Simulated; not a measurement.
# Single-point calculation, with input and output: HfTe$_{3}$

HfTe$_{3}$ (P2₁/m, 64 atoms in the cell), computed with DFT PBE, scalar-relativistic, plane waves, PAW, no spin polarisation.

The structure derives from a Materials Project entry.

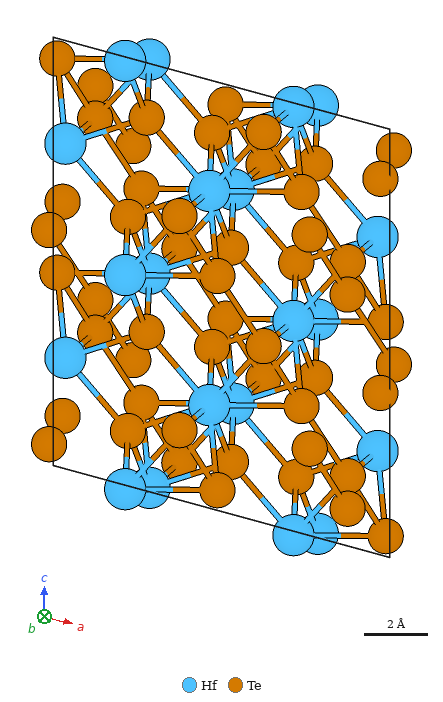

Fig. 1: The structure (ball-and-stick view of the cell of the calculation, along the b axis). An atom can appear more than once, as a periodic image.

Summary:

| quantity | value |
| --- | --- |
| outcome | converged |
| space group (tolerance 0.01 Å) | P2₁/m (11) |
| electrons treated | 1184 |
| free energy | −586618.2013 eV |
| Fermi energy | 10.713 eV |
| gap on the k-point mesh | none (metallic) |
| largest force (length of the vector) | 0.665 eV/Å |
| hardware | 8 threads of Arm Neoverse V1, 24 GiB of memory available, shared host |
| wall time | 34 s (CPU time 4.4 min) |
| peak memory | 3.5 GiB |

Spin–orbit coupling is left out, which matters for Hf. The k-point mesh is coarse for a cell of this size, so the results may not be converged.

Input file:
```yaml
crystal:
  lattice:
    - [-4.527647, 3.984508, -10.321598]
    - [-7.365859, 3.984508, 10.321598]
    - [11.893506, 7.969015, 1.0e-06]
  atoms:
    - { symbol: Hf, position: [0.786174, 0.945199, 0.009314] }
    - { symbol: Hf, position: [0.286174, 0.445199, 0.009314] }
    - { symbol: Hf, position: [0.036174, 0.195199, 0.259314] }
    - { symbol: Hf, position: [0.536174, 0.695199, 0.259314] }
    - { symbol: Hf, position: [0.286174, 0.445199, 0.509314] }
    - { symbol: Hf, position: [0.786174, 0.945199, 0.509314] }
    - { symbol: Hf, position: [0.536174, 0.695199, 0.759314] }
    - { symbol: Hf, position: [0.036174, 0.195199, 0.759314] }
    - { symbol: Hf, position: [0.963826, 0.804801, 0.240686] }
    - { symbol: Hf, position: [0.463826, 0.304801, 0.240686] }
    - { symbol: Hf, position: [0.213826, 0.054801, 0.490686] }
    - { symbol: Hf, position: [0.713826, 0.554801, 0.490686] }
    - { symbol: Hf, position: [0.463826, 0.304801, 0.740686] }
    - { symbol: Hf, position: [0.963826, 0.804801, 0.740686] }
    - { symbol: Hf, position: [0.713826, 0.554801, 0.990686] }
    - { symbol: Hf, position: [0.213826, 0.054801, 0.990686] }
    - { symbol: Te, position: [0.987851, 0.667825, 0.047162] }
    - { symbol: Te, position: [0.487851, 0.167825, 0.047162] }
    - { symbol: Te, position: [0.237851, 0.917825, 0.297162] }
    - { symbol: Te, position: [0.737851, 0.417825, 0.297162] }
    - { symbol: Te, position: [0.487851, 0.167825, 0.547162] }
    - { symbol: Te, position: [0.987851, 0.667825, 0.547162] }
    - { symbol: Te, position: [0.737851, 0.417825, 0.797162] }
    - { symbol: Te, position: [0.237851, 0.917825, 0.797162] }
    - { symbol: Te, position: [0.762149, 0.082175, 0.202838] }
    - { symbol: Te, position: [0.262149, 0.582175, 0.202838] }
    - { symbol: Te, position: [0.012149, 0.332175, 0.452838] }
    - { symbol: Te, position: [0.512149, 0.832175, 0.452838] }
    - { symbol: Te, position: [0.262149, 0.582175, 0.702838] }
    - { symbol: Te, position: [0.762149, 0.082175, 0.702838] }
    - { symbol: Te, position: [0.512149, 0.832175, 0.952838] }
    - { symbol: Te, position: [0.012149, 0.332175, 0.952838] }
    - { symbol: Te, position: [0.722079, 0.771609, 0.128156] }
    - { symbol: Te, position: [0.222079, 0.271609, 0.128156] }
    - { symbol: Te, position: [0.972079, 0.021609, 0.378156] }
    - { symbol: Te, position: [0.472079, 0.521609, 0.378156] }
    - { symbol: Te, position: [0.222079, 0.271609, 0.628156] }
    - { symbol: Te, position: [0.722079, 0.771609, 0.628156] }
    - { symbol: Te, position: [0.472079, 0.521609, 0.878156] }
    - { symbol: Te, position: [0.972079, 0.021609, 0.878156] }
    - { symbol: Te, position: [0.027921, 0.978391, 0.121844] }
    - { symbol: Te, position: [0.527921, 0.478391, 0.121844] }
    - { symbol: Te, position: [0.277921, 0.228391, 0.371844] }
    - { symbol: Te, position: [0.777921, 0.728391, 0.371844] }
    - { symbol: Te, position: [0.527921, 0.478391, 0.621844] }
    - { symbol: Te, position: [0.027921, 0.978391, 0.621844] }
    - { symbol: Te, position: [0.777921, 0.728391, 0.871844] }
    - { symbol: Te, position: [0.277921, 0.228391, 0.871844] }
    - { symbol: Te, position: [0.875246, 0.548576, 0.163089] }
    - { symbol: Te, position: [0.375246, 0.048576, 0.163089] }
    - { symbol: Te, position: [0.125246, 0.798576, 0.413089] }
    - { symbol: Te, position: [0.625246, 0.298576, 0.413089] }
    - { symbol: Te, position: [0.375246, 0.048576, 0.663089] }
    - { symbol: Te, position: [0.875246, 0.548576, 0.663089] }
    - { symbol: Te, position: [0.625246, 0.298576, 0.913089] }
    - { symbol: Te, position: [0.125246, 0.798576, 0.913089] }
    - { symbol: Te, position: [0.874754, 0.201424, 0.086911] }
    - { symbol: Te, position: [0.374754, 0.701424, 0.086911] }
    - { symbol: Te, position: [0.124754, 0.451424, 0.336911] }
    - { symbol: Te, position: [0.624754, 0.951424, 0.336911] }
    - { symbol: Te, position: [0.374754, 0.701424, 0.586911] }
    - { symbol: Te, position: [0.874754, 0.201424, 0.586911] }
    - { symbol: Te, position: [0.624754, 0.951424, 0.836911] }
    - { symbol: Te, position: [0.124754, 0.451424, 0.836911] }
basis:
  ecutwfc: 420
  fft_grid_basis: typed
kpoints:
  mp_grid: { grid: [1, 1, 1] }
hamiltonian:
  xc: pbe
  pseudopotentials: { kind: paw }
scf:
  occupations: { method: gaussian, width: 0.05 }
output:
  forces: true
  stress: false
  eigenvalues: true
  bader: false
  write_density: true
  volumetric_format: npy
```

Command:
```bash
dft run input.yaml --threads 8 --pin off --max-ram 16384MiB --backend cpu --events-out ev --progress --plain --runs-dir out
```

Log:
```
Engine: dft, aarch64-unknown-linux-gnu
Pseudopotentials: kind: paw
Pseudopotential: Hf, paw, valence charge 26, recommended cutoff 420 eV (normal), Hf.paw
Pseudopotential: Te, paw, valence charge 16, recommended cutoff 420 eV (normal), Te.paw
Functional definition: PBE
  parameter kappa = 0.804
  parameter beta = 0.06672455060314922
  exchange = pbe_x(kappa = kappa, mu = beta*pi^2/3)
  correlation = pbe_c(beta = beta)
Crystal: 64 atoms, lattice volume = 1956.553 Å³
Basis set: ecut = 420 eV, 38223 PW (Γ), exchange–correlation on 160×180×192 points (8 copies of the dense FFT grid, shifted against one another)
Bands: 711, of which v1, the nominal top of the filled ones, is band 592 counted from 1 (591 counted from 0)
Symmetry: 16 space group operations
Space group: P21/m (ITA 11), of the structure as read, at distance tolerance 1.3e-4 Å
k-points: 1
Non-local potential: Hf, projectors of the file, l = 0: 3, l = 1: 2, l = 2: 2, l = 3: 3
Non-local potential: Te, projectors of the file, l = 0: 2, l = 1: 2, l = 2: 2, l = 3: 2
PAW form: soft (Blöchl's): semilocal exchange-correlation on the pseudo side does not see the compensation charge
PAW one-centre angular grid: Hf, 590 points (default); XC on 64 Gauss nodes
PAW one-centre angular grid: Te, 590 points (default); XC on 64 Gauss nodes
Initial density: superposition of atomic densities (neutral atoms: chi_scale 0, normalization atom), corrected by the library's trained network
Initial wavefunctions: pseudopotential atomic-orbital guess
Functional: x = pbe(κ = 0.804, μ = 0.2195149727645171), c = pbe(β = 0.06672455060314922)
SCF iter   1: F=—  HF=-586618.333845 eV  |F-HF|=—  |Δ(HF+E_count)|=         —  Δρ=3.69e-3  dr2=1.07e0  ethr=1.77e-3  ⟨swp⟩=6.0  Hψ=2596  notcnv=0  defer=2
preconditioner: auto → LDOS  [metal: Δε(μ)=0.037 eV  Ē_g=10.967 eV  σ=0.050 eV  W_gap=0.38  n_scr=526 (ndim 8)  ℏωp=20.1 eV  f_vac=0.079  D(μ)=80.05/eV (n_scr^D=664)  β→1.0]
SCF iter   2: F=—  HF=-586618.237460 eV  |F-HF|=—  |Δ(HF+E_count)|=   9.64e-2  Δρ=2.38e-3  dr2=1.76e-1  ethr=9.04e-5  ⟨swp⟩=2.0  Hψ=1114  notcnv=0  defer=111
SCF iter   3: F=—  HF=-586618.222825 eV  |F-HF|=—  |Δ(HF+E_count)|=   1.46e-2  Δρ=1.29e-3  dr2=1.15e-1  ethr=1.48e-5  ⟨swp⟩=2.0  Hψ=1184  notcnv=0  defer=111
SCF iter   4: F=—  HF=-586618.202031 eV  |F-HF|=—  |Δ(HF+E_count)|=   2.08e-2  Δρ=4.72e-4  dr2=1.02e-2  ethr=9.69e-6  ⟨swp⟩=2.0  Hψ=1178  notcnv=0  defer=111
SCF iter   5: F=—  HF=-586618.200905 eV  |F-HF|=—  |Δ(HF+E_count)|=   1.13e-3  Δρ=1.58e-4  dr2=5.59e-4  ethr=8.63e-7  ⟨swp⟩=2.0  Hψ=1150  notcnv=0  defer=111
SCF iter   6: F=—  HF=-586618.200371 eV  |F-HF|=—  |Δ(HF+E_count)|=   5.35e-4  Δρ=7.70e-5  dr2=2.71e-4  ethr=4.72e-8  ⟨swp⟩=2.0  Hψ=1179  notcnv=0  defer=111
SCF iter   7: F=—  HF=-586618.200512 eV  |F-HF|=—  |Δ(HF+E_count)|=   1.42e-4  Δρ=2.36e-5  dr2=2.50e-5  ethr=2.29e-8  ⟨swp⟩=2.0  Hψ=1178  notcnv=0  defer=111
SCF iter   8: F=—  HF=-586618.201291 eV  |F-HF|=—  |Δ(HF+E_count)|=   7.78e-4  Δρ=8.20e-6  dr2=2.57e-6  ethr=2.11e-9  ⟨swp⟩=2.0  Hψ=1094  notcnv=0  defer=111
SCF iter   9: F=—  HF=-586618.201291 eV  |F-HF|=—  |Δ(HF+E_count)|=   3.97e-7  Δρ=3.23e-6  dr2=4.38e-7  ethr=2.17e-10  ⟨swp⟩=2.0  Hψ=889  notcnv=0  defer=111
SCF iter  10: F=—  HF=-586618.201291 eV  |F-HF|=—  |Δ(HF+E_count)|=   5.29e-8  Δρ=2.24e-6  dr2=1.78e-7  ethr=8.45e-12  ⟨swp⟩=12.0  Hψ=3893  notcnv=0
SCF iter  11: F=—  HF=-586618.201291 eV  |F-HF|=—  |Δ(HF+E_count)|=   3.05e-8  Δρ=1.61e-6  dr2=1.07e-7  ethr=8.45e-12  ⟨swp⟩=4.0  Hψ=2013  notcnv=0
SCF iter  12: F=-586618.201291 eV  HF=-586618.201291 eV  |F-HF|=2.62e-8  |Δ(HF+E_count)|=   9.08e-9  Δρ=9.42e-7  dr2=3.36e-8  ethr=8.45e-12  ⟨swp⟩=3.0  Hψ=1903  notcnv=0
SCF 1 converged in 12 iterations: F = -586618.201291 eV  dr2 = 3.36e-8
  greatest PAW one-centre occupation: 0.998 electrons in one spin orbital (limit 2), on the Hf atom at site 15 (counted from 0), in its partial waves of l = 3
```

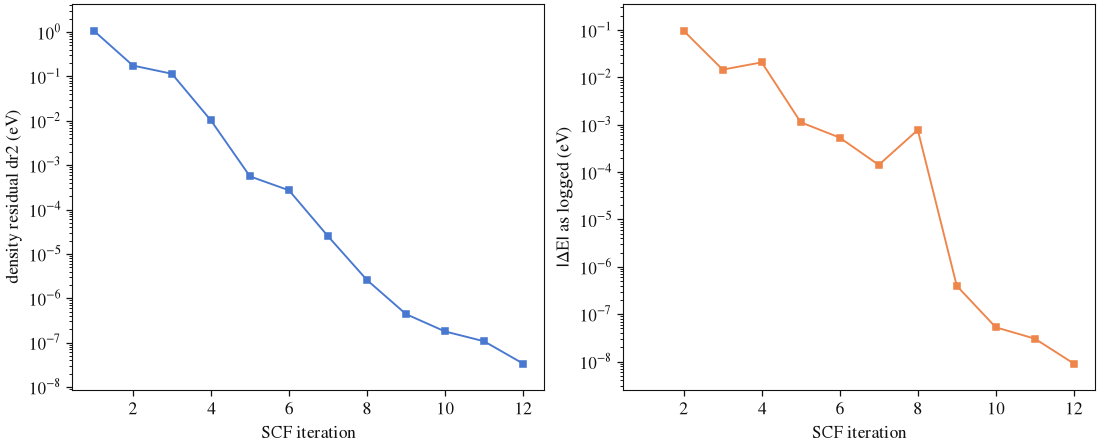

Fig. 2: Convergence of the self-consistent field: density residual dr2 and size of the energy change against the SCF iteration. The residual falls at every step.

```
SCF converged after 12 iterations
Free energy (F): -586618.201291 eV
Harris-Foulkes:  -586618.201291 eV  (|F-HF|=2.62e-8)
Internal energy: -586618.082141 eV  (E = F + TS)
E sigma→0 (E₀):  -586618.141716 eV
Entropy (-TS):   -0.119150 eV (-1.862 meV/atom)
Fermi energy:    10.712827 eV
--- Per-component energies (eV) ---
  E_band       = -14416.212986
  E_kinetic    = 15406.365334
  E_local      = -189973.302210  (includes V_loc(G=0)·N_el)
  E_nonlocal   = -34802.860521
  E_hartree    = 99807.739407
  E_xc         = -10756.547842
  E_vxc        = -9247.448892  (∫ρ·V_xc dr)
  E_paw        = -334613.248819  (= ΣΔE_a)
  E_vpaw       = 4585.568698  (= ΣTr[D̂ρ^β])
  E_aug_tail   = -0.008690  (compensation charges beyond the density's cutoff)
  E_ewald      = -131686.218799
  E_smearing   = -0.119150  (= −TS)
  E_closure    = 0.000000  (closes the sum)
  Σ components = -586618.201291   (vs F -586618.201291, Δ=0.00e0)
--- Forces (eV/Å), atoms counted from 1 ---
  atom   1  Hf    -0.02360318     0.00582020     0.53992231
  atom   2  Hf    -0.02360318     0.00582020     0.53992231
  atom   3  Hf    -0.02360318     0.00582020     0.53992231
  atom   4  Hf    -0.02360318     0.00582020     0.53992231
  atom   5  Hf    -0.02360318     0.00582020     0.53992231
  atom   6  Hf    -0.02360318     0.00582020     0.53992231
  atom   7  Hf    -0.02360318     0.00582020     0.53992231
  atom   8  Hf    -0.02360318     0.00582020     0.53992231
  atom   9  Hf     0.02360318    -0.00582020    -0.53992231
  atom  10  Hf     0.02360318    -0.00582020    -0.53992231
  atom  11  Hf     0.02360318    -0.00582020    -0.53992231
  atom  12  Hf     0.02360318    -0.00582020    -0.53992231
  atom  13  Hf     0.02360318    -0.00582020    -0.53992231
  atom  14  Hf     0.02360318    -0.00582020    -0.53992231
  atom  15  Hf     0.02360318    -0.00582020    -0.53992231
  atom  16  Hf     0.02360318    -0.00582020    -0.53992231
  atom  17  Te    -0.65672666    -0.01880891     0.10224603
  atom  18  Te    -0.65672666    -0.01880891     0.10224603
  atom  19  Te    -0.65672666    -0.01880891     0.10224603
  atom  20  Te    -0.65672666    -0.01880891     0.10224603
  atom  21  Te    -0.65672666    -0.01880891     0.10224603
  atom  22  Te    -0.65672666    -0.01880891     0.10224603
  atom  23  Te    -0.65672666    -0.01880891     0.10224603
  atom  24  Te    -0.65672666    -0.01880891     0.10224603
  atom  25  Te     0.65672666     0.01880891    -0.10224603
  atom  26  Te     0.65672666     0.01880891    -0.10224603
  atom  27  Te     0.65672666     0.01880891    -0.10224603
  atom  28  Te     0.65672666     0.01880891    -0.10224603
  atom  29  Te     0.65672666     0.01880891    -0.10224603
  atom  30  Te     0.65672666     0.01880891    -0.10224603
  atom  31  Te     0.65672666     0.01880891    -0.10224603
  atom  32  Te     0.65672666     0.01880891    -0.10224603
  atom  33  Te     0.05193425     0.03813562     0.30276554
  atom  34  Te     0.05193425     0.03813562     0.30276554
  atom  35  Te     0.05193425     0.03813562     0.30276554
  atom  36  Te     0.05193425     0.03813562     0.30276554
  atom  37  Te     0.05193425     0.03813562     0.30276554
  atom  38  Te     0.05193425     0.03813562     0.30276554
  atom  39  Te     0.05193425     0.03813562     0.30276554
  atom  40  Te     0.05193425     0.03813562     0.30276554
  atom  41  Te    -0.05193425    -0.03813562    -0.30276554
  atom  42  Te    -0.05193425    -0.03813562    -0.30276554
  atom  43  Te    -0.05193425    -0.03813562    -0.30276554
  atom  44  Te    -0.05193425    -0.03813562    -0.30276554
  atom  45  Te    -0.05193425    -0.03813562    -0.30276554
  atom  46  Te    -0.05193425    -0.03813562    -0.30276554
  atom  47  Te    -0.05193425    -0.03813562    -0.30276554
  atom  48  Te    -0.05193425    -0.03813562    -0.30276554
  atom  49  Te     0.62558727    -0.01152489     0.13800820
  atom  50  Te     0.62558727    -0.01152489     0.13800820
  atom  51  Te     0.62558727    -0.01152489     0.13800820
  atom  52  Te     0.62558727    -0.01152489     0.13800820
  atom  53  Te     0.62558727    -0.01152489     0.13800820
  atom  54  Te     0.62558727    -0.01152489     0.13800820
  atom  55  Te     0.62558727    -0.01152489     0.13800820
  atom  56  Te     0.62558727    -0.01152489     0.13800820
  atom  57  Te    -0.62558727     0.01152489    -0.13800820
  atom  58  Te    -0.62558727     0.01152489    -0.13800820
  atom  59  Te    -0.62558727     0.01152489    -0.13800820
  atom  60  Te    -0.62558727     0.01152489    -0.13800820
  atom  61  Te    -0.62558727     0.01152489    -0.13800820
  atom  62  Te    -0.62558727     0.01152489    -0.13800820
  atom  63  Te    -0.62558727     0.01152489    -0.13800820
  atom  64  Te    -0.62558727     0.01152489    -0.13800820
  max |Σ_I F_I| component: 9.99e-16 eV/Å
--- Band table (eV) ---
  k-point 0: bands = ["-51.8816", "-51.8816", "-51.8816", "-51.8815", "-51.8812", "-51.8812", "-51.8812", "-51.8812", "-51.8812", "-51.8812", ... 501 levels left out ..., "7.5954", "7.6882", "7.7871", "7.7901", "7.8359", "7.8359", "7.9780", "7.9780", "8.1885", "8.1885", "8.2597", "8.2602", "8.2647", "8.2647", "8.3142", "8.3368", "8.3559", "8.3566", "8.3918", "8.3918", "8.4358", "8.4597", "8.5067", "8.5067", "8.5469", "8.5469", "8.5496", "8.6104", "8.6237",
      "8.6246", "8.6380", "8.6835", "8.6838", "8.8097", "8.8097", "8.8491", "8.9155", "8.9155", "9.0234", "9.0379", "9.0383", "9.1104", "9.1342", "9.1342", "9.1670", "9.1672", "9.2467", "9.2467", "9.3108", "9.3163", "9.3166", "9.3653", "9.3749", "9.3749", "9.3999", "9.3999", "9.4297", "9.4760", "9.5241", "9.5241", "9.6254", "9.6312", "9.6317", "9.6392", "9.6392", "9.7592", "9.7592", "9.8285", "9.8285",
      "9.9496", "9.9526", "9.9526", "9.9583", "9.9583", "10.0116", "10.2849", "10.3849", "10.4208", "10.4338", "10.6979", "10.7178", "10.7180", "10.7249", "10.7616", "10.8857", "11.1886", "11.5838", "11.5973", "11.6808", "12.2805", "12.2805", "12.3221", "12.3221", "12.4009", "12.4009", "12.4790", "12.4790", "12.4902", "12.5002", "12.5002", "12.5909", "12.6724", "12.6734", "12.6950", "12.6964", "12.7367", "12.7367", "12.7695", "12.8595",
      "12.8595", "12.8608", "12.8608", "12.9628", "12.9628", "13.0032", "13.0226", "13.0233", "13.0277", "13.0277", "13.1391", "13.1391", "13.1511", "13.1511", "13.1563", "13.1701", "13.1708", "13.2437", "13.2437", "13.3982", "13.3982", "13.5069", "13.5086", "13.5630", "13.5673", "13.5674", "13.6567", "13.6702", "13.6746", "13.6746", "13.7952", "13.7952", "13.8104", "13.8553", "13.8559", "13.9094", "13.9094", "13.9284", "13.9284", "13.9399",
      "14.0314", "14.0316", "14.1468", "14.1598", "14.1646", "14.2908", "14.2908", "14.2955", "14.3318", "14.3318", "14.4101", "14.4101", "14.4479", "14.5097", "14.6945", "14.7806", "14.7806", "14.8026", "14.8079", "14.8079", "14.9066", "14.9066", "14.9795", "14.9795", "15.1352", "15.1352", "15.1367", "15.1374", "15.2033", "15.2268", "15.2276", "15.2394", "15.2394", "15.2962", "15.3416", "15.3569", "15.3569", "15.5311", "15.5431", "15.6390",
      "15.6391", "15.6508", "15.6508", "15.6581", "15.6589", "15.6594", "15.6600", "15.8563", "16.1192", "16.2600", "16.3646"]
```

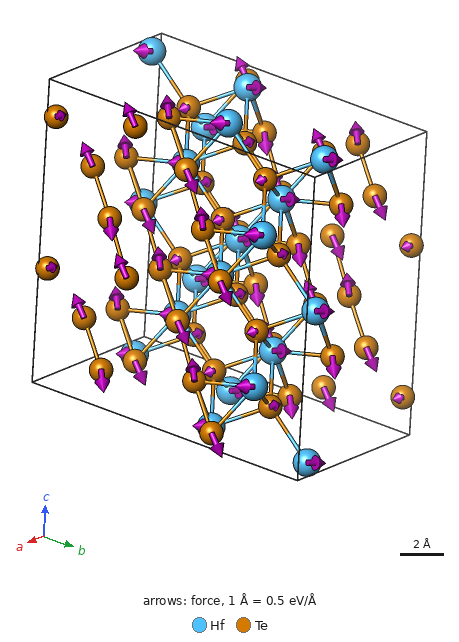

Fig. 3: Forces on the atoms as pink arrows (ball-and-stick view of the cell of the calculation, seen slightly off an axis). The largest act on Te17, Te18, Te19, Te20, Te21, Te22 and 10 more (0.66 eV/Å); Te49, Te50, Te51, Te52, Te53, Te54 and 10 more (0.64 eV/Å); all 16 Hf atoms (0.54 eV/Å); Te33, Te34, Te35, Te36, Te37, Te38 and 10 more (0.31 eV/Å). Atoms are counted from 1 in the order of the input and aren't labelled in the picture. 
